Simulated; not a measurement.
# Geometry relaxation of SiH$_{4}$

The run: geometry relaxation of SiH$_{4}$. Method and program: RKS PBE0-D4/def2-TZVP.

Figures and captions count atoms from 1; the log counts them from 0 in places.

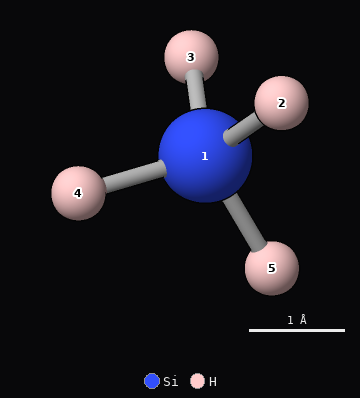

The input geometry (ball-and-stick view, seen at a tilt; atoms are numbered from 1 in the order of the input). Bond lengths as drawn: H–Si 1.48 to 1.49 Å.

### The input
```yaml
crystal:
  periodic: [false, false, false]
  atoms:
    - {symbol: Si, position_ang: [-0.076889, -0.071470, 1.983593]}
    - {symbol: H, position_ang: [-0.137973, -0.118426, 3.468810]}
    - {symbol: H, position_ang: [0.569724, 1.196863, 1.564269]}
    - {symbol: H, position_ang: [-1.456200, -0.137250, 1.440360]}
    - {symbol: H, position_ang: [0.715738, -1.226750, 1.494839]}
basis:
  gaussian: {orbitals: def2-TZVP}
hamiltonian: {xc: pbe0, dispersion: d4}
relax: {f_tol: 0.005, max_steps: 200}
```

Machine: 4 threads of Arm Neoverse V1, 23 GiB of memory available, shared host.

Launched with:
```bash
dft run in.yaml --threads 4 --pin off --events-out ev --progress --plain --max-ram 9574MiB
```

### The program's output
```
Functional definition: PBE0
  name "PBE0"
  cite "Adamo & Barone, J. Chem. Phys. 110, 6158 (1999) doi:10.1063/1.478522"
  cite "Perdew, Burke & Ernzerhof, Phys. Rev. Lett. 77, 3865 (1996) doi:10.1103/PhysRevLett.77.3865"
  parent pbe
  parameter a = 0.25
  parameter kappa = 0.804
  parameter beta = 0.06672455060314922
  exchange = (1 - a)*pbe_x(kappa = kappa, mu = beta*pi^2/3) + a*exact_x
  correlation = pbe_c(beta = beta)
444 factors; their error is unknown
mean field evaluation 1: about -7938.7872 eV, gradient 8.5e0 eV
mean field evaluation 2: about -7939.0060 eV, gradient 3.9e0 eV
mean field evaluation 4: about -7939.0506 eV, gradient 8.0e-2 eV
mean field evaluation 8: about -7939.0849 eV, gradient 5.0e-4 eV
mean field -7939.08486116 eV, -291.7559873426 hartree, gradient 1.6e-5 eV, S^2 0.000000; 0 other end points of the search recorded, 0 dependent functions left out
the calculation of the forces begins
reference -7939.08488746 eV, -291.7559883090 hartree; 9, 9 occupied and 52, 52 virtual orbitals, 444 factors
relax step   1: F+E_penalty+E_count = -7939.11944273 eV  Δ(F+E_penalty+E_count) = +0.000e0 eV  max|allowed force component| = 1.299e-1 eV/Å  Δτ_max = 0.0000 Å  (18 SCF iters, accepted)
these checks for a lower state are left out or cut short: starts, cluster_reference, orbital_swaps, neighbouring_geometries, increment
444 factors; their error is unknown
mean field evaluation 16: about -7939.0854 eV, gradient 2.8e-5 eV
mean field -7939.08536791 eV, -291.7560059652 hartree, gradient 2.8e-5 eV, S^2 0.000000; 0 other end points of the search recorded, 0 dependent functions left out
the calculation of the forces begins
reference -7939.08539421 eV, -291.7560069317 hartree; 9, 9 occupied and 52, 52 virtual orbitals, 444 factors
relax step   2: F+E_penalty+E_count = -7939.11994941 eV  Δ(F+E_penalty+E_count) = -5.067e-4 eV  max|allowed force component| = 1.923e-2 eV/Å  Δτ_max = 0.0078 Å  (20 SCF iters, accepted)
these checks for a lower state are left out or cut short: starts, cluster_reference, orbital_swaps, neighbouring_geometries, increment
444 factors; their error is unknown
mean field -7939.08539489 eV, -291.7560069570 hartree, gradient 5.3e-5 eV, S^2 0.000000; 0 other end points of the search recorded, 0 dependent functions left out
the calculation of the forces begins
reference -7939.08542119 eV, -291.7560079234 hartree; 9, 9 occupied and 52, 52 virtual orbitals, 444 factors
relax step   3: F+E_penalty+E_count = -7939.11997568 eV  Δ(F+E_penalty+E_count) = -2.627e-5 eV  max|allowed force component| = 7.285e-3 eV/Å  Δτ_max = 0.0023 Å  (15 SCF iters, accepted)
these checks for a lower state are left out or cut short: starts, cluster_reference, orbital_swaps, neighbouring_geometries, increment
444 factors; their error is unknown
mean field -7939.08540060 eV, -291.7560071666 hartree, gradient 2.0e-5 eV, S^2 0.000000; 0 other end points of the search recorded, 0 dependent functions left out
the calculation of the forces begins
reference -7939.08542690 eV, -291.7560081331 hartree; 9, 9 occupied and 52, 52 virtual orbitals, 444 factors
relax step   4: F+E_penalty+E_count = -7939.11998200 eV  Δ(F+E_penalty+E_count) = -6.318e-6 eV  max|allowed force component| = 2.815e-4 eV/Å  Δτ_max = 0.0004 Å  (14 SCF iters, accepted)
444 factors; their error is unknown
mean field evaluation 32: about -7939.0854 eV, gradient 1.3e-2 eV
```

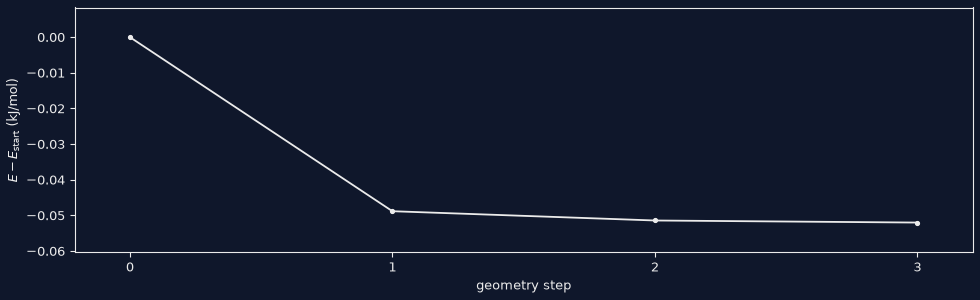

Progress of the relaxation, step by step (the first geometry is step 0 here and step 1 in the log). Over 3 geometry steps the energy falls by 0.05 kJ/mol. The largest force component goes from 0.13 to 0.00028 eV/Å. The atom that moves furthest after the best rigid fit is Si1 (0.007 Å). Largest moves by element: Si 0.007 Å, H 0.005 Å. (Atoms are counted from 1 in the order of the input.)

```
mean field -7939.08540060 eV, -291.7560071666 hartree, gradient 2.0e-5 eV, S^2 0.000000; 1 other end points of the search recorded, 0 dependent functions left out
the calculation of the forces begins
reference -7939.08542690 eV, -291.7560081331 hartree; 9, 9 occupied and 52, 52 virtual orbitals, 444 factors
Total energy: -7939.12000830 eV, -291.7572789762 hartree
Atom 0 at    -0.077120    -0.071407     1.990375 Å, force    -0.000002     0.000013     0.000225 eV/Å
Atom 1 at    -0.137801    -0.118073     3.473137 Å, force    -0.000005    -0.000007     0.000004 eV/Å
Atom 2 at     0.568740     1.194679     1.561085 Å, force     0.000122     0.000240    -0.000066 eV/Å
Atom 3 at    -1.453026    -0.137724     1.436405 Å, force    -0.000282    -0.000010    -0.000086 eV/Å
Atom 4 at     0.713607    -1.224508     1.490870 Å, force     0.000166    -0.000237    -0.000077 eV/Å
Dipole moment:    -0.000000    -0.000001    -0.000001 e Å
```

### Trajectory as extended XYZ (Å, eV, eV/Å), 4 frames, from step=1 to step=4
```
5
Properties=species:S:1:pos:R:3:forces:R:3 step=1 energy=-7939.11944
Si   -0.0769   -0.0715    1.9836   -0.0036   0.0026   0.1299
H    -0.1380   -0.1184    3.4688    0.0026   0.0022  -0.0354
H     0.5697    1.1969    1.5643    0.0011   0.0000  -0.0285
H    -1.4562   -0.1373    1.4404   -0.0001  -0.0023  -0.0331
H     0.7157   -1.2268    1.4948    0.0001  -0.0025  -0.0329
5
Properties=species:S:1:pos:R:3:forces:R:3 step=2 energy=-7939.11995
Si   -0.0772   -0.0714    1.9914    0.0000   0.0006   0.0063
H    -0.1378   -0.1181    3.4751    0.0005   0.0004  -0.0192
H     0.5684    1.1939    1.5602    0.0025   0.0053   0.0045
H    -1.4520   -0.1378    1.4354   -0.0076   0.0000   0.0042
H     0.7130   -1.2237    1.4899    0.0045  -0.0063   0.0042
5
Properties=species:S:1:pos:R:3:forces:R:3 step=3 energy=-7939.11998
Si   -0.0771   -0.0714    1.9904    0.0000   0.0000   0.0000
H    -0.1378   -0.1181    3.4728   -0.0003  -0.0002   0.0073
H     0.5686    1.1943    1.5612    0.0034   0.0067  -0.0021
H    -1.4526   -0.1377    1.4365   -0.0073  -0.0003  -0.0027
H     0.7134   -1.2242    1.4910    0.0042  -0.0061  -0.0024
5
Properties=species:S:1:pos:R:3:forces:R:3 step=4 energy=-7939.11998
Si   -0.0771   -0.0714    1.9904    0.0000   0.0000   0.0002
H    -0.1378   -0.1181    3.4731    0.0000   0.0000   0.0000
H     0.5687    1.1947    1.5611    0.0001   0.0002  -0.0001
H    -1.4530   -0.1377    1.4364   -0.0003   0.0000  -0.0001
H     0.7136   -1.2245    1.4909    0.0002  -0.0002  -0.0001
```

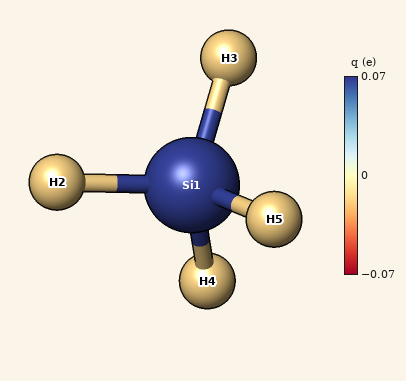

Mulliken charges, as the colour of each atom (ball-and-stick view, seen at a tilt; atoms are numbered from 1 in the order of the input; Mulliken charges depend strongly on the basis). By element: Si +0.07 and H −0.02 e.

### Results in brief

```csv
quantity,value
outcome,converged
total energy,−7939.1200 eV
mean-field energy,−7939.0854 eV
dispersion energy,−0.0346 eV
SCF solution under orbital rotations,stable
largest force (length of the vector) at the end,under 0.001 eV/Å
dipole moment,0.00 D
wall time,1.1 s (CPU time 3.6 s)
peak memory,0.48 GiB
```
